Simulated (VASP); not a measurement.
# Fe with LDA: from relaxation to properties, part 3 of 4

What structure and properties does LDA give Fe, and how near are they to the measured ones? The start is a cell from a database of measured crystal structures.

VASP 6.6.1; LDA, spin-polarised from a ferromagnetic start (one magnetic atom a cell); plane waves and PAW (Fe).

Still holding for the runs below: The cell holds one magnetic atom, so no antiferromagnetic order fits into it.

So far, moment of the cell, from the last line of the log (μB): step 2 (full relaxation (LDA)) 1.99; step 3 (second relaxation) 1.99. The relaxed cell has a = 2.747 Å (conventional setting).

The database entry behind the starting cell differs from later determinations by our own check (an axis about 0.7 % long against later determinations), so it need not match the best structure at ambient conditions.

## Step 5: Band structure (LDA)

The mesh alone shows little of the dispersion and can miss band extrema, so KPOINTS_OPT adds a path through the symmetry points after the self-consistent cycle.

Input file INCAR:

```
SYSTEM = Fe
PREC = Accurate
ENCUT = 400
EDIFF = 1E-06
NELM = 100
ISMEAR = 1
SIGMA = 0.2
LREAL = .FALSE.
ALGO = Normal
GGA = CA
NBANDS = 15
ISPIN = 2
MAGMOM = 1.954
LMAXMIX = 4
LORBIT = 11
LWAVE = .FALSE.
LCHARG = .FALSE.
KPAR = 2
```

Input file POSCAR:

```
Fe
1.0
   -1.3735385487      1.3735385487      1.3735385487
    1.3735385487     -1.3735385487      1.3735385487
    1.3735385487      1.3735385487     -1.3735385487
Fe
1
Direct
    0.0000000000      0.0000000000      0.0000000000
```

Input file KPOINTS:

```
Automatic mesh
0
Gamma
13 13 13
0 0 0
```

Input file KPOINTS_OPT:

```
Line mode
16
Line-mode
Reciprocal
  0.00000000   0.00000000   0.00000000 GAMMA
  0.50000000  -0.50000000   0.50000000 H

  0.50000000  -0.50000000   0.50000000 H
  0.00000000   0.00000000   0.50000000 N

  0.00000000   0.00000000   0.50000000 N
  0.00000000   0.00000000   0.00000000 GAMMA

  0.00000000   0.00000000   0.00000000 GAMMA
  0.25000000   0.25000000   0.25000000 P

  0.25000000   0.25000000   0.25000000 P
  0.50000000  -0.50000000   0.50000000 H

  0.25000000   0.25000000   0.25000000 P
  0.00000000   0.00000000   0.50000000 N
```

Potentials, in the order of the species: Fe (LDA family, release 64).

Started as:

```console
mpirun -np 2 vasp_std
```

What it wrote:

```text
[... set-up lines as in an earlier step ...]
 entering main loop
       N       E                     dE             d eps       ncg     rms          rms(c)
DAV:   1     0.161328985089E+02    0.16133E+02   -0.31777E+03  5729   0.552E+02
DAV:   2    -0.977014421394E+01   -0.25903E+02   -0.24060E+02  5593   0.112E+02
DAV:   3    -0.104339340820E+02   -0.66379E+00   -0.65543E+00  6349   0.182E+01
DAV:   4    -0.104359625644E+02   -0.20285E-02   -0.20282E-02  5796   0.902E-01
DAV:   5    -0.104359710480E+02   -0.84836E-05   -0.84836E-05  6335   0.604E-02    0.127E+01
DAV:   6    -0.930758433933E+01    0.11284E+01   -0.90911E+00  6671   0.359E+01    0.471E+00
DAV:   7    -0.924595509973E+01    0.61629E-01   -0.46696E-01  6349   0.804E+00    0.302E+00
DAV:   8    -0.923610587584E+01    0.98492E-02   -0.53475E-03  6128   0.409E-01    0.146E+00
DAV:   9    -0.922685754811E+01    0.92483E-02   -0.64899E-03  6875   0.495E-01    0.433E-01
DAV:  10    -0.922715385592E+01   -0.29631E-03   -0.29621E-04  6229   0.175E-01    0.139E-01
DAV:  11    -0.922717955943E+01   -0.25704E-04   -0.17972E-04  6676   0.932E-02    0.282E-02
DAV:  12    -0.922718207969E+01   -0.25203E-05   -0.35622E-06  4893   0.200E-02    0.204E-02
DAV:  13    -0.922718306274E+01   -0.98305E-06   -0.69823E-07  4008   0.101E-02
   1 F= -.92271831E+01 E0= -.92272444E+01  d E =0.183982E-03  mag=     1.9874
 Start KPOINTS_OPT (optional k-point list driver)
k-point batch [1-84\96]
       N       E                     dE             ncg
DAV:   1     0.519890638251E+04   -0.20897E+05     5651
DAV:   2     0.297256178980E+04   -0.22263E+04     5607
DAV:   3     0.291222759792E+04   -0.60334E+02     6372
DAV:   4     0.291202851375E+04   -0.19908E+00     5957
DAV:   5     0.291202766877E+04   -0.84498E-03     6189
DAV:   6     0.291202766320E+04   -0.55690E-05     5699
DAV:   7     0.291202766313E+04   -0.76707E-07     4655
k-point batch [85-96\96]
       N       E                     dE             ncg
DAV:   1     0.245591224147E+05   -0.38867E+04      808
DAV:   2     0.242383919516E+05   -0.32073E+03      790
DAV:   3     0.242299865677E+05   -0.84054E+01      916
DAV:   4     0.242299583452E+05   -0.28223E-01      846
DAV:   5     0.242299582290E+05   -0.11614E-03      944
DAV:   6     0.242299582283E+05   -0.72517E-06      816
```

Run time: 22 s. Hardware: 2 MPI ranks of AMD EPYC 7R43, shared host; peak memory 0.19 GiB.

Parts of OUTCAR (step 5):

```text
   k-points           NKPTS =     84   k-points in BZ     NKDIM =     84   number of bands    NBANDS=     15

   NELECT =       8.0000    total number of electrons

 E-fermi :   6.8144

 spin component 1
 k-point     1 :       0.0000    0.0000    0.0000
  band No.  band energies     occupation
    ...
      2       4.2324      1.00000
      3       4.2324      1.00000
      4       4.2324      1.00000
      5       5.7962      1.00000
      6       5.7962      1.00000
      7      32.4605      0.00000
      8      32.4605      0.00000
      9      32.4605      0.00000
     10      38.2328      0.00000
     11      38.2328      0.00000
    ...

 k-point     2 :       0.0769    0.0000    0.0000
  band No.  band energies     occupation
    ...
      2       4.1539      1.00000
      3       4.2243      1.00000
      4       4.3850      1.00000
      5       5.7182      1.00000
      6       5.8031      1.00000
      7      31.0273      0.00000
      8      32.1270      0.00000
      9      32.3569      0.00000
     10      37.5113      0.00000
     11      38.4342      0.00000
    ...

  Total        0.0105905      0.0105905      0.0105905     -0.0000000      0.0000000      0.0000000
  in kB        1.6369829      1.6369829      1.6369829     -0.0000000      0.0000000      0.0000000
  external PRESSURE =       1.6369829 kB  Pullay stress =       0.0000000 kB

 POSITION                                       TOTAL-FORCE (eV/Angst)
 -----------------------------------------------------------------------------------
      0.00000      0.00000      0.00000         0.000000      0.000000     -0.000000
 -----------------------------------------------------------------------------------
    total drift:                               -0.000000     -0.000000      0.000000

  FREE ENERGIE OF THE ION-ELECTRON SYSTEM (eV)
  ---------------------------------------------------
  free  energy   TOTEN  =        -9.2271830627 eV

  energy  without entropy=       -9.2273670450  energy(sigma->0) =       -9.22724439

 magnetization (x)
# of ion       s       p       d       tot
------------------------------------------
    1       -0.010  -0.035   2.000   1.955

[... 8 parts as in an earlier step ...]

[... 13 further parts left out ...]
```

This step gave:

```
SCF cycles   : 13
bands        : 15
Fermi energy : 6.814 eV
pressure     : 0.1637 GPa
```

Spin up. The electronic bands at the labelled points (eV, zero at the Fermi level; # counts the bands kept):

| point | #2 | #3 | #4 | #5 | #6 |
| --- | --- | --- | --- | --- | --- |
| Γ | -2.58 | -2.58 | -2.58 | -1.02 | -1.02 |
| H | -5.46 | 0.24 | 0.24 | 0.24 | 10.35 |
| N | -3.85 | -0.98 | -0.78 | 0.29 | 0.56 |
| Γ | -2.58 | -2.58 | -2.58 | -1.02 | -1.02 |
| P | -3.68 | -3.68 | -0.74 | -0.74 | 9.16 |
| H | -5.46 | 0.24 | 0.24 | 0.24 | 10.35 |
| jump to P | -3.68 | -3.68 | -0.74 | -0.74 | 9.16 |
| N | -3.85 | -0.98 | -0.78 | 0.29 | 0.56 |

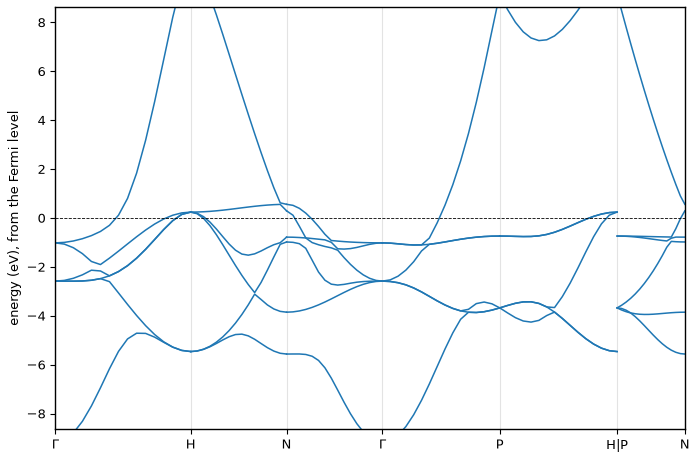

Electronic bands along the path.

Spin down. Electronic bands along the path, in eV, zero at the Fermi level; # counts the bands kept:

| point | #1 | #2 | #3 | #4 | #5 | #6 |
| --- | --- | --- | --- | --- | --- | --- |
| Γ | -8.81 | -0.96 | -0.96 | -0.96 | 1.11 | 1.11 |
| H | -4.01 | -4.01 | 2.10 | 2.10 | 2.10 | 10.81 |
| N | -4.43 | -2.38 | 0.68 | 1.03 | 1.40 | 2.44 |
| Γ | -8.81 | -0.96 | -0.96 | -0.96 | 1.11 | 1.11 |
| P | -2.42 | -2.42 | -2.42 | 1.45 | 1.45 | 10.13 |
| H | -4.01 | -4.01 | 2.10 | 2.10 | 2.10 | 10.81 |
| jump to P | -2.42 | -2.42 | -2.42 | 1.45 | 1.45 | 10.13 |
| N | -4.43 | -2.38 | 0.68 | 1.03 | 1.40 | 2.44 |

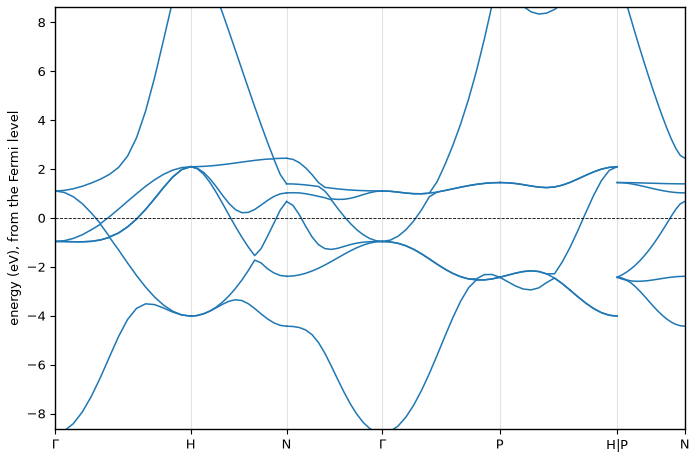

Electronic bands along the path.

There is no gap at this level.

Spin up: of the bands kept, 4 cross the Fermi level on this path. Spin down: of the bands kept, 3 cross the Fermi level on this path.

## Step 6: Total and projected DOS (LDA)

A density of states needs more k-points than a total energy; ISMEAR = -5 takes tetrahedra, and LORBIT projects the states on the PAW spheres. The mesh is finer than in the run before.

Changes to INCAR since step 5:

```diff
@@ -5,3 +5,3 @@
 NELM = 100
-ISMEAR = 1
+ISMEAR = -5
 SIGMA = 0.2
@@ -18 +18,2 @@
 KPAR = 2
+NEDOS = 2001
```

POSCAR is that of step 5.

Input file KPOINTS:

```
Automatic mesh
0
Gamma
20 20 20
0 0 0
```

Started as:

```console
mpirun -np 2 vasp_std
```

What it wrote:

```text
[... set-up lines as in an earlier step ...]
 entering main loop
       N       E                     dE             d eps       ncg     rms          rms(c)
DAV:   1     0.150656537266E+02    0.15066E+02   -0.31864E+03 17759   0.554E+02
DAV:   2    -0.981215125426E+01   -0.24878E+02   -0.23219E+02 17341   0.110E+02
DAV:   3    -0.104364691338E+02   -0.62432E+00   -0.62074E+00 19119   0.179E+01
DAV:   4    -0.104382950610E+02   -0.18259E-02   -0.18251E-02 18118   0.868E-01
DAV:   5    -0.104383029433E+02   -0.78823E-05   -0.78766E-05 19217   0.590E-02    0.127E+01
DAV:   6    -0.930451306974E+01    0.11338E+01   -0.91199E+00 20631   0.359E+01    0.478E+00
DAV:   7    -0.924518796172E+01    0.59325E-01   -0.46875E-01 19689   0.803E+00    0.303E+00
DAV:   8    -0.923478534935E+01    0.10403E-01   -0.50128E-03 18535   0.412E-01    0.142E+00
DAV:   9    -0.922533816630E+01    0.94472E-02   -0.52713E-03 21005   0.405E-01    0.394E-01
DAV:  10    -0.922549894431E+01   -0.16078E-03   -0.74124E-04 19487   0.256E-01    0.166E-01
DAV:  11    -0.922546174475E+01    0.37200E-04   -0.83894E-05 19014   0.120E-01    0.244E-02
DAV:  12    -0.922546020798E+01    0.15368E-05   -0.28289E-06 14209   0.182E-02    0.100E-02
DAV:  13    -0.922545998015E+01    0.22783E-06   -0.87916E-07 13316   0.894E-03
   1 F= -.92254600E+01 E0= -.92254600E+01  d E =0.000000E+00  mag=     1.9666
 -----------------------------------------------------------------------------
|                                                                             |
|           W    W    AA    RRRRR   N    N  II  N    N   GGGG   !!!           |
|           W    W   A  A   R    R  NN   N  II  NN   N  G    G  !!!           |
|           W    W  A    A  R    R  N N  N  II  N N  N  G       !!!           |
|           W WW W  AAAAAA  RRRRR   N  N N  II  N  N N  G  GGG   !            |
|           WW  WW  A    A  R   R   N   NN  II  N   NN  G    G                |
|           W    W  A    A  R    R  N    N  II  N    N   GGGG   !!!           |
|                                                                             |
|     Tetrahedron method does not include variations of the Fermi             |
|     occupations, so forces and stress will be inaccurate. We suggest        |
|     using a different smearing scheme ISMEAR = 1 or 2 for metals in         |
|     relaxations.                                                            |
|                                                                             |
 -----------------------------------------------------------------------------
```

Run time: 46 s. Hardware: 2 MPI ranks; peak memory 0.32 GiB.

OUTCAR, selected parts (step 6):

```text
   k-points           NKPTS =    256   k-points in BZ     NKDIM =    256   number of bands    NBANDS=     15

   NELECT =       8.0000    total number of electrons

 E-fermi :   6.7524

 spin component 1
 k-point     1 :       0.0000    0.0000    0.0000
  band No.  band energies     occupation
    ...
      2       4.2360      1.00000
      3       4.2360      1.00000
      4       4.2360      1.00000
      5       5.7934      1.00000
      6       5.7934      1.00000
      7      32.4616      0.00000
      8      32.4616      0.00000
      9      32.4616      0.00000
     10      38.2315      0.00000
     11      38.2315      0.00000
    ...

 k-point     2 :       0.0500    0.0000    0.0000
  band No.  band energies     occupation
    ...
      2       4.2025      1.00000
      3       4.2336      1.00000
      4       4.3011      1.00000
      5       5.7585      1.00000
      6       5.7964      1.00000
      7      31.8051      0.00000
      8      32.3310      0.00000
      9      32.4159      0.00000
     10      37.8172      0.00000
     11      38.6561      0.00000
    ...

  Total       -0.0176972     -0.0176972     -0.0176972      0.0000000     -0.0000000     -0.0000000
  in kB       -2.7354690     -2.7354690     -2.7354690      0.0000000     -0.0000000     -0.0000000
  external PRESSURE =      -2.7354690 kB  Pullay stress =       0.0000000 kB

 POSITION                                       TOTAL-FORCE (eV/Angst)
 -----------------------------------------------------------------------------------
      0.00000      0.00000      0.00000        -0.000000     -0.000000     -0.000000
 -----------------------------------------------------------------------------------
    total drift:                               -0.000000      0.000000      0.000000

  FREE ENERGIE OF THE ION-ELECTRON SYSTEM (eV)
  ---------------------------------------------------
  free  energy   TOTEN  =        -9.2254599801 eV

  energy  without entropy=       -9.2254599801  energy(sigma->0) =       -9.22545998

 magnetization (x)
# of ion       s       p       d       tot
------------------------------------------
    1       -0.009  -0.034   1.977   1.933

[... 6 parts as in an earlier step ...]

[... 15 further parts left out ...]
```

With tetrahedra the forces and stress of a metal are not exact derivatives of the energy.

Numbers from this step:

```
irreducible k-points                              : 256
free energy (TOTEN)                               : -9.225 eV
Fermi energy                                      : 6.752 eV
pressure                                          : -0.2735 GPa
moment of the cell, from the last line of the log : 1.967 μB
DOS at the Fermi level                            : 0.9939 states/eV/cell
```

The density of states has structure finer than the step of the table below, so its rows give means over 1 eV, whole bins alone (the curve runs from -12.0 to 8.00 eV). Peaks (eV: height): total down -3.3: 0.824, -2.3: 1.42, 1.5: 3.45; total up -4.6: 1.05, -3.7: 1.85, -2.8: 1.49, -0.7: 2.99; Fe d up -4.6: 0.760, -3.7: 1.64, -2.8: 1.25, -0.7: 2.91; Fe d down -3.3: 0.604, -2.3: 1.23, 1.5: 3.37.

States under -12.0 eV and over 8.0 eV are left out. Density of states against energy, zero at the Fermi level; means over each step; values in states/eV/cell:

| energy (eV) | total down | total up | Fe d up | Fe d down |
| --- | --- | --- | --- | --- |
| -10 | 0 | 0 | 0 | 0 |
| -9 | 0.00178 | 0.00905 | 0 | 0 |
| -8 | 0.0260 | 0.0351 | 5.3e-4 | 9.9e-5 |
| -7 | 0.0468 | 0.0600 | 0.00387 | 0.00128 |
| -6 | 0.0720 | 0.121 | 0.0285 | 0.00605 |
| -5 | 0.128 | 0.640 | 0.432 | 0.0302 |
| -4 | 0.398 | 0.762 | 0.651 | 0.231 |
| -3 | 0.469 | 1.04 | 0.888 | 0.351 |
| -2 | 1.03 | 0.426 | 0.357 | 0.873 |
| -1 | 0.706 | 1.54 | 1.47 | 0.573 |
| 0 | 0.415 | 0.674 | 0.623 | 0.367 |
| 1 | 1.34 | 0.149 | 0.102 | 1.30 |
| 2 | 0.706 | 0.135 | 0.0749 | 0.663 |
| 3 | 0.173 | 0.123 | 0.0590 | 0.128 |
| 4 | 0.145 | 0.107 | 0.0461 | 0.0889 |
| 5 | 0.122 | 0.0880 | 0.0351 | 0.0651 |
| 6 | 0.0985 | 0.0667 | 0.0250 | 0.0467 |
| 7 | 0.0732 | 0.0366 | 0.0121 | 0.0313 |

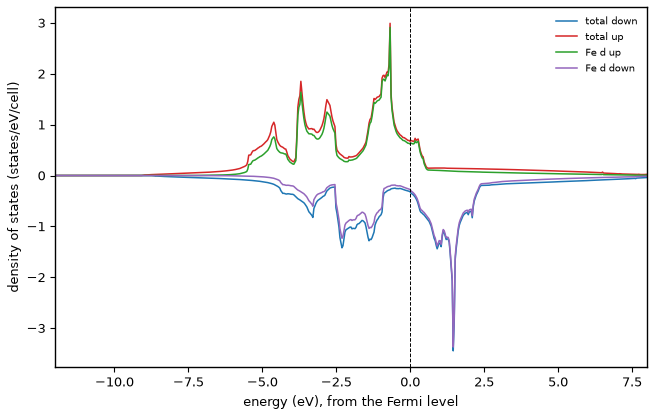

Density of states against energy. Down spins are drawn negative.

The finer mesh and the other smearing move the Fermi level by -0.06 eV from the 13×13×13 run, one measure of the sampling error in the zero of the bands above.

## Step 7: Core levels (LDA)

ICORELEVEL = 1 prints the core eigenvalues in the potential of the ground state.

Changes to INCAR since step 6:

```diff
@@ -5,3 +5,3 @@
 NELM = 100
-ISMEAR = -5
+ISMEAR = 1
 SIGMA = 0.2
@@ -10,3 +10,3 @@
 GGA = CA
-NBANDS = 15
+NBANDS = 10
 ISPIN = 2
@@ -18,2 +18,2 @@
 KPAR = 2
-NEDOS = 2001
+ICORELEVEL = 1
```

POSCAR is that of step 6.

Input file KPOINTS:

```
Automatic mesh
0
Gamma
13 13 13
0 0 0
```

Started as:

```console
mpirun -np 2 vasp_std
```

What it wrote:

```text
[... set-up lines as in an earlier step ...]
 entering main loop
       N       E                     dE             d eps       ncg     rms          rms(c)
DAV:   1     0.115831607566E+02    0.11583E+02   -0.34950E+03  3666   0.835E+02
DAV:   2    -0.100923330099E+02   -0.21675E+02   -0.20255E+02  3418   0.119E+02
DAV:   3    -0.104344012308E+02   -0.34207E+00   -0.33910E+00  3728   0.190E+01
DAV:   4    -0.104359576146E+02   -0.15564E-02   -0.15562E-02  3648   0.116E+00
DAV:   5    -0.104359709354E+02   -0.13321E-04   -0.13321E-04  3678   0.104E-01    0.127E+01
DAV:   6    -0.930761934887E+01    0.11284E+01   -0.10837E+01  3630   0.538E+01    0.469E+00
DAV:   7    -0.924605463197E+01    0.61565E-01   -0.54818E-01  3690   0.120E+01    0.300E+00
DAV:   8    -0.923609767440E+01    0.99570E-02   -0.50719E-03  4240   0.574E-01    0.147E+00
DAV:   9    -0.922683786104E+01    0.92598E-02   -0.69409E-03  4394   0.742E-01    0.433E-01
DAV:  10    -0.922716297696E+01   -0.32512E-03   -0.42137E-04  3984   0.284E-01    0.121E-01
DAV:  11    -0.922717967757E+01   -0.16701E-04   -0.18038E-04  3768   0.131E-01    0.277E-02
DAV:  12    -0.922718208059E+01   -0.24030E-05   -0.44740E-06  2176   0.320E-02    0.209E-02
DAV:  13    -0.922718286411E+01   -0.78352E-06   -0.96463E-07  1874   0.151E-02
   1 F= -.92271829E+01 E0= -.92272448E+01  d E =0.185816E-03  mag=     1.9874
```

The job ended after 13 s (2 MPI ranks; peak memory 0.16 GiB; 23 s of CPU time).

Parts of OUTCAR (step 7):

```text
   NELECT =       8.0000    total number of electrons

 the core state eigenenergies are
   1-  1s  -6950.8419  2s   -802.7216  2p   -683.6569  3s    -79.2469  3p    -45.8572

 E-fermi :   6.8143

 spin component 1
 k-point     1 :       0.0000    0.0000    0.0000
  band No.  band energies     occupation
    ...
      2       4.2323      1.00000
      3       4.2323      1.00000
      4       4.2323      1.00000
      5       5.7961      1.00000
      6       5.7961      1.00000
      7      32.4605      0.00000
      8      32.4605      0.00000
      9      32.4605      0.00000
     10      38.2328      0.00000

 k-point     2 :       0.0769    0.0000    0.0000
  band No.  band energies     occupation
    ...
      2       4.1538      1.00000
      3       4.2242      1.00000
      4       4.3849      1.00000
      5       5.7180      1.00000
      6       5.8029      1.00000
      7      31.0273      0.00000
      8      32.1270      0.00000
      9      32.3569      0.00000
     10      37.5112      0.00000

  Total        0.0115024      0.0115024      0.0115024      0.0000000      0.0000000     -0.0000000
  in kB        1.7779304      1.7779304      1.7779304      0.0000000      0.0000000     -0.0000000
  external PRESSURE =       1.7779304 kB  Pullay stress =       0.0000000 kB

 POSITION                                       TOTAL-FORCE (eV/Angst)
 -----------------------------------------------------------------------------------
      0.00000      0.00000      0.00000        -0.000000      0.000000      0.000000
 -----------------------------------------------------------------------------------
    total drift:                                0.000000     -0.000000     -0.000000

  FREE ENERGIE OF THE ION-ELECTRON SYSTEM (eV)
  ---------------------------------------------------
  free  energy   TOTEN  =        -9.2271828641 eV

  energy  without entropy=       -9.2273686798  energy(sigma->0) =       -9.22724480

[... 10 parts as in an earlier step ...]

[... 12 further parts left out ...]
```

These are scalar-relativistic Kohn-Sham levels of the ground state, with no core hole, so they are not binding energies.

Numbers from this step:

```
bands                                             : 10
irreducible k-points                              : 84
free energy (TOTEN)                               : -9.227 eV
Fermi energy                                      : 6.814 eV
pressure                                          : 0.1778 GPa
moment of the cell, from the last line of the log : 1.987 μB
```

Kohn-Sham core levels. Core levels, by row:

| atom | shell | level below the Fermi level (eV) |
| --- | --- | --- |
| Fe1 | 1s | 6958 |
| Fe1 | 2s | 809.5 |
| Fe1 | 2p | 690.5 |
| Fe1 | 3s | 86.06 |
| Fe1 | 3p | 52.67 |

[end of part 3 of 4]

[Lines on the potential files, build, host, timing and source positions are cut from VASP's logs without a mark.]

[Logs are printed without paths, hosts, clocks, repeated set-up lines and the standing remarks that a program may print on its own settings, such as how far it seeks lower states.]

[Hosts, paths, dates, database ids (printed as entryN), source tags and the programs' standing remarks are cut or masked in the printed files.]

[A measured line is paired with the nearest computed mode of its activity, which favours agreement.]

[In band tables of VASP the shares of atoms and orbitals are scaled to a sum of 1 inside the atoms' spheres.]
